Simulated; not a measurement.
## Single-point calculation, with input and output: NaHF2

System: NaHF2 (P-1, 4 atoms in the cell).
Method: DFT PBEsol+D3(BJ), scalar-relativistic, plane waves, PAW, no spin polarisation.

The structure derives from an entry of the Crystallography Open Database. Figures and captions count atoms from 1; the log counts them from 0 in places.

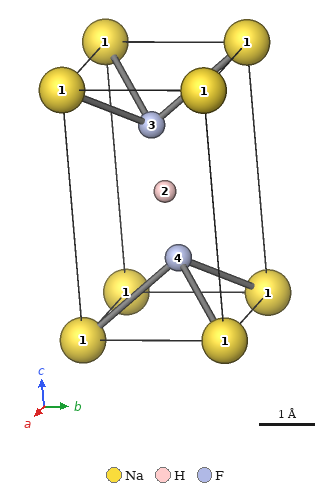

**Figure 1.** The structure (ball-and-stick view of the cell of the calculation, set on other vectors, seen slightly off an axis; atoms are numbered from 1 in the order of the input).

Results in brief

| quantity | value |
| --- | --- |
| outcome | converged |
| space group (tolerance 0.01 Å) | P-1 (2) |
| electrons treated | 24 |
| free energy | −3095.8021 eV |
| Fermi energy | 1.038 eV |
| gap on the k-point mesh | 6.30 eV |
| pressure | −7.70 GPa |
| largest force (length of the vector) | 1.932 eV/Å |
| hardware | 1 thread of Arm Neoverse N1, 98 GiB of memory available, shared host |
| wall time | 44 s |
| peak memory | 0.55 GiB |

Input file
```yaml
crystal:
  lattice:
    - [1.6677230406, 0.9095585621, 5.0717614139]
    - [-1.7600444392, 1.0694639151, 5.0717614139]
    - [0.0923213986, -1.9790224772, 5.0717614139]
  atoms:
    - { symbol: Na, position: [0.0, 0.0, 0.0] }
    - { symbol: H, position: [0.5, 0.5, 0.5] }
    - { symbol: F, position: [0.4168825606, 0.4168825606, 0.4168825606] }
    - { symbol: F, position: [0.5831174394, 0.5831174394, 0.5831174394] }
basis:
  ecutwfc: 520.0
kpoints:
  mp_grid: { grid: [9, 9, 9] }
hamiltonian:
  xc: pbesol
  pseudopotentials: { kind: paw }
  dispersion: d3bj
scf:
  occupations: { method: gaussian, width: 0.05 }
output:
  forces: true
  stress: true
  eigenvalues: true
  write_density: true
  write_potential: true
  elf: true
  volumetric_format: npy
```

Run as:
```bash
dft run input.yaml --threads 1 --pin off --max-ram 2048MiB --backend cpu --events-out ev --progress --plain --runs-dir out
```

What the program printed
```
basis.fft_grid_basis auto: the FFT boxes are laid along the combinations [[1, -1, 0], [1, 0, 0], [-1, 0, 1]] of the cell's own vectors, 3.431, 5.416 and 3.290 Å long. The dense box has 27×45×25 points. Along the cell's own vectors, as sized, it would have 45×45×45, 3.00 times as many. basis.fft_grid_basis: typed keeps the cell's own vectors: state it where this run's energies or levels are differenced outside the engine with another run's, or held beside a run that keeps those vectors. Those combinations have planes normal to reciprocal vector 3, as the cell's own vectors have. Each planar average written beside output.write_density, output.write_potential has a row for each plane of the box: 25. The volumetric files lie along those combinations, not along the cell's own vectors: a cube or XSF file states them, and fields.json those of NumPy files.
Engine: dft, aarch64-unknown-linux-gnu
Pseudopotentials: kind: paw
Pseudopotential: Na, paw, valence charge 9, recommended cutoff 420 eV (normal), Na.paw
Pseudopotential: H, paw, valence charge 1, recommended cutoff 420 eV (normal), H.paw
Pseudopotential: F, paw, valence charge 7, recommended cutoff 420 eV (normal), F.paw
Functional definition: PBEsol
  exchange = pbesol_x
  correlation = pbesol_c
Crystal: 4 atoms, lattice volume = 51.495 Å³
Basis set: ecut = 520 eV, 1383 PW (Γ), FFT grids on a1−a2, a1, −a1+a3, exchange–correlation on 54×90×50 points (8 copies of the dense FFT grid, shifted against one another)
Bands: 16, of which v1, the nominal top of the filled ones, is band 12 counted from 1 (11 counted from 0)
Symmetry: 2 space group operations
Space group: P-1 (ITA 2), of the structure as read, at distance tolerance 3.7e-5 Å
k-points: 365 of 729
Non-local potential: Na, projectors of the file, l = 0: 3, l = 1: 2, l = 2: 1
Non-local potential: H, projectors of the file, l = 0: 2, l = 1: 1
Non-local potential: F, projectors of the file, l = 0: 2, l = 1: 2, l = 2: 1
PAW form: soft (Blöchl's): semilocal exchange-correlation on the pseudo side does not see the compensation charge
PAW frozen core: Na, regenerated for the run's functional, and the local potential with it (the file was generated under x = pbe(κ = 0.804, μ = 0.2195149727645171), c = pbe(β = 0.06672455060314922))
PAW frozen core: F, regenerated for the run's functional, and the local potential with it (the file was generated under x = pbe(κ = 0.804, μ = 0.2195149727645171), c = pbe(β = 0.06672455060314922))
PAW one-centre angular grid: Na, 110 points (default); XC on 64 Gauss nodes
PAW one-centre angular grid: H, 110 points (default); XC on 64 Gauss nodes
PAW one-centre angular grid: F, 110 points (default); XC on 64 Gauss nodes
Initial density: superposition of atomic densities (neutral atoms: chi_scale 0, normalization atom), corrected by the library's trained network
Initial wavefunctions: pseudopotential atomic-orbital guess
Functional: x = pbesol(κ = 0.804, μ = 0.12345679012345678), c = pbesol(β = 0.046)
SCF iter   1: F=—  HF=-3095.809523 eV  |F-HF|=—  |Δ(HF+E_count)|=         —  Δρ=9.23e-3  dr2=2.59e-2  ethr=1.77e-3  ⟨swp⟩=5.8  Hψ=30239  notcnv=0
preconditioner: auto → none  [insulator: Δε(μ)=6.185 eV  Ē_g=21.368 eV  σ=0.050 eV  W_gap=1.00  n_scr=14 (ndim 8)  ℏωp=24.3 eV  f_vac=0.259  D(μ)=0.00/eV (n_scr^D=0)  ε∞_Penn≈2.3]
SCF iter   2: F=—  HF=-3095.803351 eV  |F-HF|=—  |Δ(HF+E_count)|=   6.17e-3  Δρ=4.03e-3  dr2=4.49e-3  ethr=1.08e-4  ⟨swp⟩=2.0  Hψ=14200  notcnv=0
SCF iter   3: F=—  HF=-3095.802023 eV  |F-HF|=—  |Δ(HF+E_count)|=   1.33e-3  Δρ=6.25e-4  dr2=7.28e-5  ethr=1.87e-5  ⟨swp⟩=2.1  Hψ=9397  notcnv=0
SCF iter   4: F=—  HF=-3095.802102 eV  |F-HF|=—  |Δ(HF+E_count)|=   7.86e-5  Δρ=1.74e-4  dr2=4.26e-6  ethr=3.03e-7  ⟨swp⟩=2.6  Hψ=10789  notcnv=0
iter 5 did not close the SCF: its close was put off for the readings that it lacked (scf_convergence_deferred on its scf_iter line)
SCF iter   5: F=-3095.802116 eV  HF=-3095.802116 eV  |F-HF|=1.32e-7  |Δ(HF+E_count)|=   1.41e-5  Δρ=1.24e-5  dr2=2.98e-8  ethr=1.77e-8  ⟨swp⟩=2.0  Hψ=7980  notcnv=0
SCF iter   6: F=-3095.802116 eV  HF=-3095.802116 eV  |F-HF|=4.20e-9  |Δ(HF+E_count)|=   1.44e-7  Δρ=1.78e-6  dr2=7.85e-10  ethr=1.24e-10  ⟨swp⟩=5.1  Hψ=34357  notcnv=0
SCF 1 converged in 6 iterations: F = -3095.802116 eV  dr2 = 7.85e-10
  greatest PAW one-centre occupation: 0.999 electrons in one spin orbital (limit 2), on the Na atom at site 0 (counted from 0), in its partial waves of l = 0
```

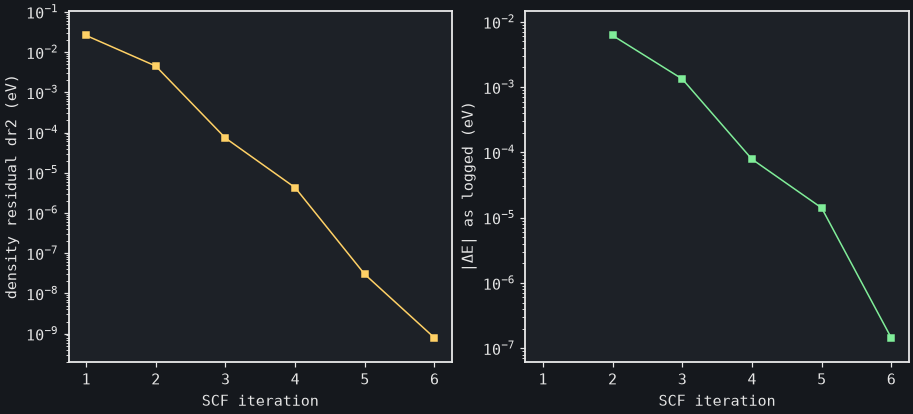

**Figure 2.** Convergence of the self-consistent field: density residual dr2 and size of the energy change against the SCF iteration. The residual falls at every step.

```
SCF converged after 6 iterations
Free energy (F): -3095.802116 eV
Harris-Foulkes:  -3095.802116 eV  (|F-HF|=4.20e-9)
Internal energy: -3095.802116 eV  (E = F + TS)
E sigma→0 (E₀):  -3095.802116 eV
Fermi energy:    1.037936 eV
--- Per-component energies (eV) ---
  E_band       = -347.754988
  E_kinetic    = 542.510616
  E_local      = -2728.308404  (includes V_loc(G=0)·N_el)
  E_nonlocal   = 264.819648
  E_hartree    = 1003.275750
  E_xc         = -203.588814
  E_vxc        = -262.693694  (∫ρ·V_xc dr)
  E_paw        = -640.831476  (= ΣΔE_a)
  E_vpaw       = -170.635870  (= ΣTr[D̂ρ^β])
  E_aug_tail   = 0.001178  (compensation charges beyond the density's cutoff)
  E_ewald      = -1333.562795
  E_disp       = -0.257398  (pairwise vdW)
  E_core_change = 0.139579  (= ΣΔE_core)
  E_smearing   = -0.000000  (= −TS)
  E_closure    = 0.000000  (closes the sum)
  Σ components = -3095.802116   (vs F -3095.802116, Δ=0.00e0)
--- Forces (eV/Å), atoms counted from 1 ---
  atom   1  Na     0.00000000     0.00000000     0.00000000
  atom   2  H      0.00000000     0.00000000     0.00000000
  atom   3  F     -0.05507654    -0.01312004     1.93130797
  atom   4  F      0.05507654     0.01312004    -1.93130797
  max |Σ_I F_I| component: 0.00e0 eV/Å
--- Stress (GPa, compression-positive) ---
       -1.072533       1.213436      -0.449216
        1.213436      -0.993352      -0.109216
       -0.449217      -0.109216     -21.038210
  P = ⅓ Tr σ = -7.7014 GPa (-77.014 kbar)
--- Band table (eV; the first three rows and the last of 365) ---
  k-point 0: bands = ["-48.6669", "-21.9344", "-21.5242", "-20.7351", "-20.7303", "-20.4301", "-6.4306", "-2.6442", "-2.4927", "-2.3737", "-2.3717", "-2.2608", "4.1896", "10.1583", "10.6133", "12.4067"]
  k-point 1: bands = ["-48.6662", "-21.9440", "-21.4957", "-20.7370", "-20.7171", "-20.4535", "-6.3881", "-2.6856", "-2.5888", "-2.4436", "-2.3856", "-2.3066", "4.5100", "10.2174", "10.8535", "12.3192"]
  k-point 2: bands = ["-48.6646", "-21.9672", "-21.4174", "-20.7420", "-20.6867", "-20.5168", "-6.2784", "-2.9690", "-2.7078", "-2.5171", "-2.4769", "-2.3717", "5.3515", "10.4240", "11.4032", "12.0348"]
  k-point 364: bands = ["-48.6605", "-21.9705", "-21.2548", "-20.7560", "-20.7201", "-20.5877", "-5.9983", "-3.4994", "-2.8984", "-2.7355", "-2.7077", "-2.4967", "7.9178", "10.0863", "11.1874", "12.2910"]
```

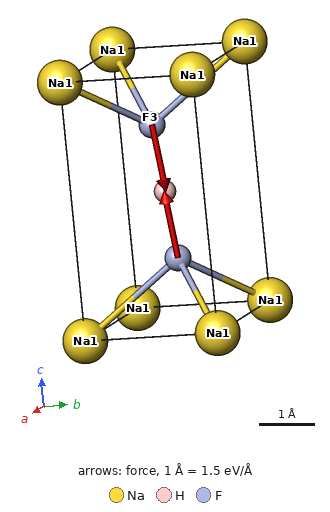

**Figure 3.** Forces on the atoms as red arrows (ball-and-stick view of the cell of the calculation, set on other vectors, seen slightly off an axis; atoms are numbered from 1 in the order of the input). The largest act on F3, F4 (1.93 eV/Å). The geometry is not a stationary point of this energy.

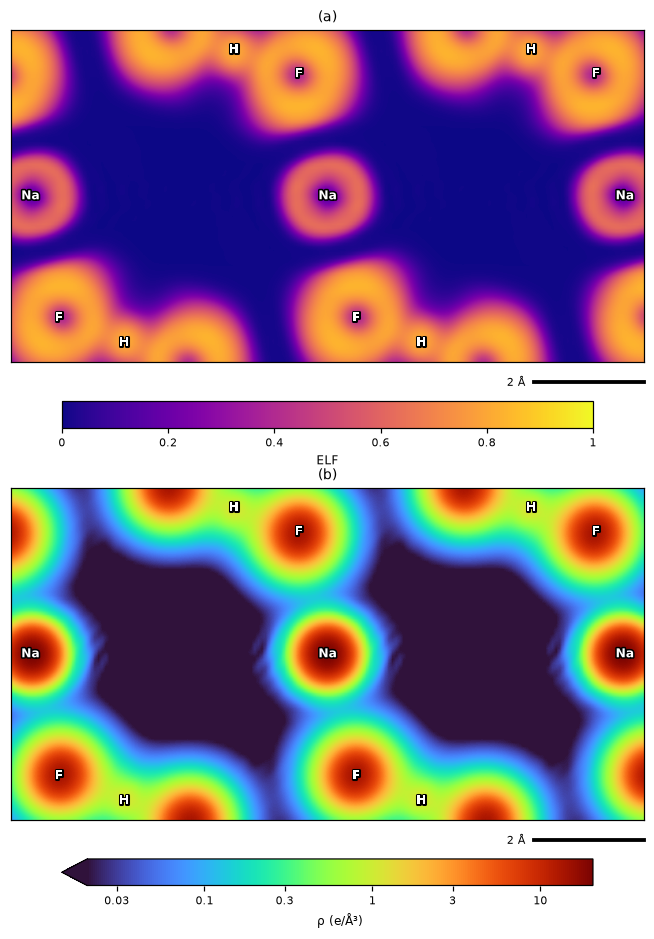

**Figure 4.** (a) ELF; (b) valence pseudo-density on the (11̄0) plane of the conventional cell. Na–F (2.29 Å): ρ is about 0.15 e/Å³ halfway; the ELF is about 0.05 at the midpoint, which marks a closed-shell, largely ionic contact. Away from the nuclei the density in this plane falls to 0.004 e/Å³ at its lowest. The strong features right at Na lie inside the PAW spheres (semicore, d or f shells) and say nothing about bonding. Core electrons are frozen (PAW), so the fields are smoothed inside the atomic spheres.

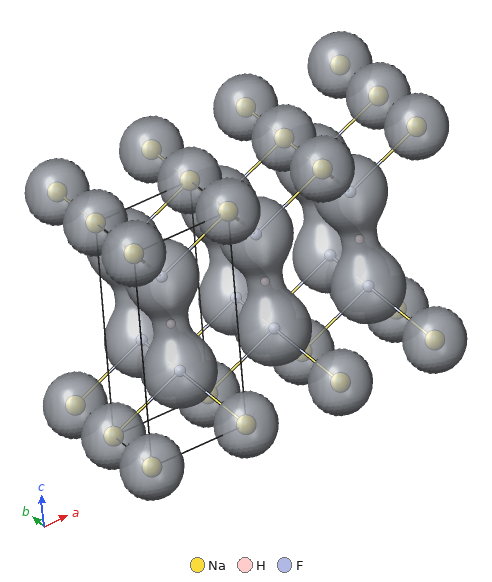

**Figure 5.** Isosurface of the valence electron density at 0.3 e/Å³ (grey), seen slightly off an axis. Sticks mark near contacts. The outline is the cell set on symmetry axes. At this value the density breaks into separate islands; it holds about 90 % of the electrons treated as valence (semicore included). It is pinched off along the Na–F (2.29 Å), Na–F (2.35 Å) and Na–F (2.42 Å) contacts. On the grid the lowest density along these lines, outside the cores, is 0.89 e/Å³ (F–H, 1.26 Å), 0.14 e/Å³ (Na–F, 2.29 Å), 0.11 e/Å³ (Na–F, 2.35 Å) and 0.1 e/Å³ (Na–F, 2.42 Å).
